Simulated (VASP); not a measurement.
# ZrO2 with rev-vdW-DF2: from relaxation to properties, part 6 of 7

Wanted: the relaxed cell of ZrO2 and its properties. The start is a cell from a database of measured crystal structures.

VASP 6.6.1, plane waves and PAW; the level of theory is named at each step.

So far, gap on the k-mesh (eV): step 2 (relaxing cell and atoms (rev-vdW-DF2)) 3.63; step 5 (total and projected DOS (rev-vdW-DF2)) 3.60; step 8 (core-level energies (rev-vdW-DF2)) 3.63.

## (9) Bands along the symmetry lines (rev-vdW-DF2 + SOC)

This step: rev-vdW-DF2, spin-orbit coupling; plane waves and PAW (Zr_sv, O) (VASP 6.6.1).

Levels along the symmetry lines show where the bands peak and cross; KPOINTS_OPT computes them in the converged potential. Spin-orbit coupling needs spinors and the noncollinear program, where each band holds one electron.

INCAR reads:

```
SYSTEM = ZrO2
PREC = Accurate
ENCUT = 520
EDIFF = 1E-06
NELM = 100
ISMEAR = 0
SIGMA = 0.05
LREAL = .FALSE.
ALGO = Normal
GGA = MK
AGGAC = 0
LUSE_VDW = .TRUE.
PARAM1 = 0.1234
PARAM2 = 0.711357
ZAB_VDW = -1.8867
LASPH = .TRUE.
LNONCOLLINEAR = .TRUE.
MAGMOM = 0 0 0 0 0 0 0 0 0 0 0 0 0 0 0 0 0 0 0 0 0 0 0 0 0 0 0 0 0 0 0 0 0 0 0 0
NBANDS = 120
GGA_COMPAT = .FALSE.
LSORBIT = .TRUE.
LMAXMIX = 4
LORBIT = 11
LWAVE = .FALSE.
LCHARG = .FALSE.
KPAR = 8
```

POSCAR reads:

```
ZrO2
1.0
    5.1476340698      0.0000000000      0.0000288461
    0.0000000000      5.2481547154      0.0000000000
   -0.8545391911      0.0000000000      5.2461993768
Zr O
4 8
Direct
    0.2769356940      0.0419720662      0.2096683446
    0.7230643060      0.5419720662      0.2903316554
    0.7230643060      0.9580279338      0.7903316554
    0.2769356940      0.4580279338      0.7096683446
    0.0732571363      0.3413453752      0.3372350184
    0.9267428637      0.8413453752      0.1627649816
    0.9267428637      0.6586546248      0.6627649816
    0.0732571363      0.1586546248      0.8372350184
    0.4473210472      0.7582589404      0.4801142094
    0.5526789528      0.2582589404      0.0198857906
    0.5526789528      0.2417410596      0.5198857906
    0.4473210472      0.7417410596      0.9801142094
```

KPOINTS reads:

```
Automatic mesh
0
Gamma
4 4 4
0 0 0
```

KPOINTS_OPT reads:

```
Line mode
12
Line-mode
Reciprocal
  0.00000000   0.00000000   0.00000000 GAMMA
  0.00000000   0.00000000   0.50000000 Y

  0.00000000   0.00000000   0.50000000 Y
 -0.43335461   0.00000000   0.57193708 H

 -0.43335461   0.00000000   0.57193708 H
 -0.50000000   0.00000000   0.50000000 C

 -0.50000000   0.00000000   0.50000000 C
 -0.50000000   0.50000000   0.50000000 E

 -0.50000000   0.50000000   0.50000000 E
 -0.56664539   0.50000000   0.42806292 M1

 -0.56664539   0.50000000   0.42806292 M1
 -0.50000000   0.50000000   0.00000000 A

 -0.50000000   0.50000000   0.00000000 A
 -0.50000000   0.00000000   0.00000000 X

 -0.50000000   0.00000000   0.00000000 X
 -0.56664539   0.00000000   0.42806292 H1

 -0.43335461   0.50000000   0.57193708 M
  0.00000000   0.50000000   0.50000000 D

  0.00000000   0.50000000   0.50000000 D
  0.00000000   0.50000000   0.00000000 Z

  0.00000000   0.00000000   0.50000000 Y
  0.00000000   0.50000000   0.50000000 D
```

The projector-augmented-wave data sets are Zr_sv and O (PBE family, release 64).

Command:

```sh
mpirun -np 8 vasp_ncl
```

What it wrote:

```text
[... set-up lines as in an earlier step ...]
 entering main loop
       N       E                     dE             d eps       ncg     rms          rms(c)
DAV:   1     0.993937011515E+03    0.99394E+03   -0.53510E+04  7200   0.163E+03
DAV:   2    -0.292106678336E+02   -0.10231E+04   -0.98163E+03  8536   0.470E+02
DAV:   3    -0.113739919568E+03   -0.84529E+02   -0.84021E+02  9008   0.129E+02
DAV:   4    -0.120376549932E+03   -0.66366E+01   -0.66294E+01 11880   0.285E+01
DAV:   5    -0.120879454153E+03   -0.50290E+00   -0.50285E+00  9640   0.547E+00    0.529E+01
DAV:   6    -0.965875360849E+02    0.24292E+02   -0.12709E+02  8592   0.508E+01    0.222E+01
DAV:   7    -0.966810521119E+02   -0.93516E-01   -0.97675E+00  9744   0.125E+01    0.130E+01
DAV:   8    -0.966220845777E+02    0.58968E-01   -0.93385E-01  8536   0.444E+00    0.126E+00
DAV:   9    -0.966235364121E+02   -0.14518E-02   -0.15801E-01  9608   0.158E+00    0.858E-01
DAV:  10    -0.966241372904E+02   -0.60088E-03   -0.21533E-02  8624   0.748E-01    0.439E-01
DAV:  11    -0.966248098836E+02   -0.67259E-03   -0.36181E-03 10088   0.315E-01    0.144E-01
DAV:  12    -0.966249570156E+02   -0.14713E-03   -0.24325E-04  9600   0.791E-02    0.347E-02
DAV:  13    -0.966249562943E+02    0.72122E-06   -0.11164E-04  9704   0.498E-02    0.189E-02
DAV:  14    -0.966249522795E+02    0.40148E-05   -0.38954E-05  9152   0.324E-02    0.120E-02
DAV:  15    -0.966249524543E+02   -0.17480E-06   -0.11820E-05  7752   0.154E-02    0.554E-03
DAV:  16    -0.966249523378E+02    0.11654E-06   -0.67496E-07  4536   0.415E-03
   1 F= -.96624952E+02 E0= -.96624952E+02  d E =-.354214E-16  mag=    -0.0000     0.0000     0.0000
 Start KPOINTS_OPT (optional k-point list driver)
k-point batch [1-30\132]
       N       E                     dE             ncg
DAV:   1     0.728481078220E+04   -0.36355E+05     7200
DAV:   2    -0.216779575915E+05   -0.28963E+05     8048
DAV:   3    -0.245072890760E+05   -0.28293E+04    10064
DAV:   4    -0.247320440718E+05   -0.22475E+03    11640
DAV:   5    -0.247484802800E+05   -0.16436E+02     9704
DAV:   6    -0.247490805874E+05   -0.60031E+00    11192
DAV:   7    -0.247491129905E+05   -0.32403E-01     9680
DAV:   8    -0.247491135814E+05   -0.59083E-03     9776
DAV:   9    -0.247491136000E+05   -0.18647E-04     7800
DAV:  10    -0.247491136006E+05   -0.58478E-06     5520
[...]
k-point batch [121-132\132]
       N       E                     dE             ncg
DAV:   1     0.408256844469E+05   -0.20388E+05     2880
DAV:   2     0.291688365185E+05   -0.11657E+05     3208
DAV:   3     0.280346149027E+05   -0.11342E+04     4008
DAV:   4     0.279465608847E+05   -0.88054E+02     4528
DAV:   5     0.279399761284E+05   -0.65848E+01     3968
DAV:   6     0.279397558782E+05   -0.22025E+00     4424
DAV:   7     0.279397443011E+05   -0.11577E-01     3896
DAV:   8     0.279397440997E+05   -0.20142E-03     3944
DAV:   9     0.279397440930E+05   -0.66475E-05     3208
DAV:  10     0.279397440928E+05   -0.20494E-06     2112
```

Wall time 6.6 min (8 MPI ranks of AMD EPYC 9R45, shared host); peak memory 12 GiB; 52 min of CPU time.

From OUTCAR (step 9):

```text
   k-points           NKPTS =     30   k-points in BZ     NKDIM =     30   number of bands    NBANDS=    120

   NELECT =      96.0000    total number of electrons

 E-fermi :   5.9337

 k-point     1 :       0.0000    0.0000    0.0000
  band No.  band energies     occupation
    ...
     92       5.2086      1.00000
     93       5.4828      1.00000
     94       5.4828      1.00000
     95       5.6591      1.00000
     96       5.6591      1.00000
     97       9.5733      0.00000
     98       9.5733      0.00000
     99      10.0523      0.00000
    100      10.0523      0.00000
    101      10.3016      0.00000
    ...

Total vdW correction in eV:     14.8974529

  Total        0.0391673      0.0139761      0.0567458      0.0000000      0.0000000     -0.0027938
  in kB        0.4427668      0.1579927      0.6414827      0.0000000      0.0000000     -0.0315823
  external PRESSURE =       0.4140807 kB  Pullay stress =       0.0000000 kB

 POSITION                                       TOTAL-FORCE (eV/Angst)
 -----------------------------------------------------------------------------------
      1.24639      0.22028      1.09997         0.003531      0.001253      0.000576
      3.47397      2.84435      1.52316        -0.003531      0.001253     -0.000576
      3.04670      5.02788      4.14626        -0.003531     -0.001253     -0.000576
      0.81912      2.40380      3.72307         0.003531     -0.001253      0.000576
      0.08892      1.79143      1.76920        -0.002853     -0.002251     -0.004533
      4.63144      4.41551      0.85392         0.002853     -0.002251      0.004533
      4.20417      3.45672      3.47702         0.002853      0.002251      0.004533
     -0.33835      0.83264      4.39230        -0.002853      0.002251     -0.004533
      1.89237      3.97946      2.51879         0.006529      0.001280      0.006057
      2.82800      1.35538      0.10434        -0.006529      0.001280     -0.006057
      2.40073      1.26869      2.72744        -0.006529     -0.001280     -0.006057
      1.46510      3.89277      5.14189         0.006529     -0.001280      0.006057
 -----------------------------------------------------------------------------------
    total drift:                               -0.000000      0.000000      0.000000

  FREE ENERGIE OF THE ION-ELECTRON SYSTEM (eV)
  ---------------------------------------------------
  free  energy   TOTEN  =       -96.6249523378 eV

  energy  without entropy=      -96.6249523378  energy(sigma->0) =      -96.62495234

Total vdW correction in eV:     14.8973598

 Spin-Orbit-Coupling matrix elements
 Ion:    1  E_soc:     -0.1334026
 Ion:    2  E_soc:     -0.1334026
 Ion:    3  E_soc:     -0.1334026
 Ion:    4  E_soc:     -0.1334026
 Ion:    5  E_soc:     -0.0002911
 Ion:    6  E_soc:     -0.0002911
 Ion:    7  E_soc:     -0.0002911
 Ion:    8  E_soc:     -0.0002911
 Ion:    9  E_soc:     -0.0002909
 Ion:   10  E_soc:     -0.0002909
 Ion:   11  E_soc:     -0.0002909
 Ion:   12  E_soc:     -0.0002909

 magnetization (x)
# of ion       s       p       d       tot
------------------------------------------
    1        0.000  -0.000  -0.000  -0.000
    2       -0.000   0.000   0.000   0.000
    3        0.000  -0.000  -0.000  -0.000
    4       -0.000   0.000   0.000   0.000
    5        0.000   0.000   0.000   0.000
    6       -0.000  -0.000   0.000  -0.000
    7        0.000   0.000   0.000   0.000
    8       -0.000  -0.000   0.000  -0.000
    9        0.000   0.000   0.000   0.000
   10       -0.000  -0.000   0.000  -0.000
   11        0.000   0.000   0.000   0.000
   12       -0.000  -0.000   0.000  -0.000
--------------------------------------------------
tot         -0.000   0.000   0.000   0.000

 magnetization (y)
# of ion       s       p       d       tot
------------------------------------------
    1        0.000  -0.000  -0.000  -0.000
    2        0.000  -0.000  -0.000  -0.000
    3        0.000  -0.000  -0.000  -0.000
    4        0.000  -0.000  -0.000  -0.000
    5        0.000  -0.000   0.000   0.000
    6        0.000  -0.000   0.000   0.000
    7        0.000  -0.000   0.000   0.000
    8        0.000  -0.000   0.000   0.000
    9        0.000   0.000   0.000   0.000
   10        0.000   0.000   0.000   0.000
   11        0.000   0.000   0.000   0.000
   12        0.000   0.000   0.000   0.000
--------------------------------------------------
tot          0.000   0.000  -0.000   0.000

 magnetization (z)
# of ion       s       p       d       tot
------------------------------------------
    1       -0.000   0.000   0.000   0.000
    2        0.000  -0.000  -0.000  -0.000
    3       -0.000   0.000   0.000   0.000
    4        0.000  -0.000  -0.000  -0.000
    5        0.000   0.000   0.000   0.000
    6       -0.000  -0.000   0.000  -0.000
    7        0.000   0.000   0.000   0.000
    8       -0.000  -0.000   0.000  -0.000
    9       -0.000  -0.000   0.000  -0.000
   10        0.000   0.000   0.000   0.000
   11       -0.000  -0.000   0.000  -0.000
   12        0.000   0.000   0.000   0.000
--------------------------------------------------
tot          0.000   0.000   0.000   0.000

[... 7 parts as in an earlier step ...]

[... 9 further parts left out ...]
```

This step gave:

```
SCF cycles                        : 16
bands                             : 120
irreducible k-points              : 30
free energy (TOTEN)               : -96.6250 eV
Fermi energy                      : 5.934 eV
pressure                          : 0.04141 GPa
least gap on mesh and path        : 3.595 eV
least direct gap on mesh and path : 3.650 eV
conduction bottom at k            : 0.5, 0, 0
least direct gap at k             : -0.5242, 0, 0.1557
```

On-site spin-orbit energy by atom:

```csv
atom,on-site spin-orbit energy (eV)
Zr1,-0.133
Zr2,-0.133
Zr3,-0.133
Zr4,-0.133
O5,0.000
O6,0.000
O7,0.000
O8,0.000
O9,0.000
O10,0.000
O11,0.000
O12,0.000
```

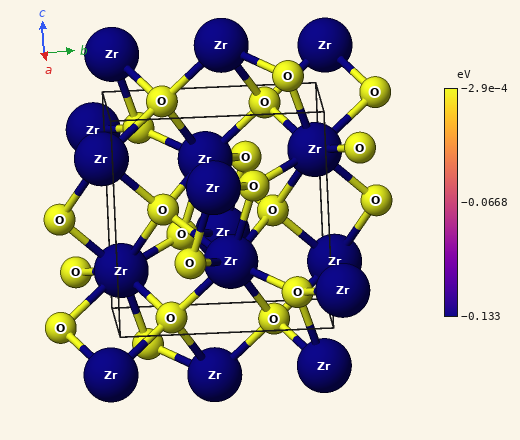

Atoms coloured by on-site spin-orbit energy. Some periodic images of atoms are drawn too.

Electronic bands along the path, in eV, zero at the valence-band top; v1 is the highest filled band, c1 the lowest empty one:

```csv
point,v4,v3,v2,v1,c1,c2,c3,c4
Γ,-0.18,-0.18,0.00,0.00,3.91,3.91,4.39,4.39
Y,-0.42,-0.42,-0.42,-0.42,4.18,4.18,4.18,4.18
H,-0.55,-0.55,-0.27,-0.27,3.75,3.75,3.93,3.93
C,-0.40,-0.40,-0.40,-0.40,3.83,3.83,3.83,3.83
E,-0.67,-0.67,-0.64,-0.64,4.13,4.13,4.14,4.14
M1,-0.66,-0.66,-0.64,-0.64,4.14,4.14,4.15,4.15
A,-0.57,-0.57,-0.57,-0.57,4.28,4.28,4.28,4.28
X,-0.36,-0.36,-0.08,-0.08,3.60,3.60,4.52,4.52
H1,-0.55,-0.55,-0.27,-0.27,3.75,3.75,3.93,3.93
jump to M,-0.66,-0.66,-0.64,-0.64,4.14,4.14,4.15,4.15
D,-0.60,-0.60,-0.58,-0.58,4.30,4.30,4.31,4.31
Z,-0.42,-0.42,-0.42,-0.42,4.47,4.47,4.47,4.47
jump to Y,-0.42,-0.42,-0.42,-0.42,4.18,4.18,4.18,4.18
D,-0.60,-0.60,-0.58,-0.58,4.30,4.30,4.31,4.31
```

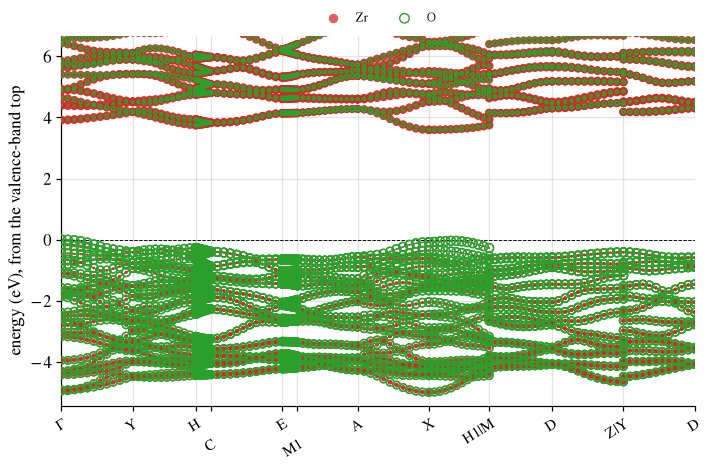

Electronic bands along the path; dots are coloured as in the legend, and their area grows with the weight.

The gap moves by -0.00 eV against rev-vdW-DF2, which ran on another mesh.

[end of part 6 of 7]

[Lines on the potential files, build, host, timing and source positions are cut from VASP's logs without a mark.]

[Logs are printed without paths, hosts, clocks, repeated set-up lines and the standing remarks that a program may print on its own settings, such as how far it seeks lower states.]

[Hosts, paths, dates, database ids (printed as entryN), source tags and the programs' standing remarks are cut or masked in the printed files.]

[A measured line is paired with the nearest computed mode of its activity, which favours agreement.]

[In band tables of VASP the shares of atoms and orbitals are scaled to a sum of 1 inside the atoms' spheres.]
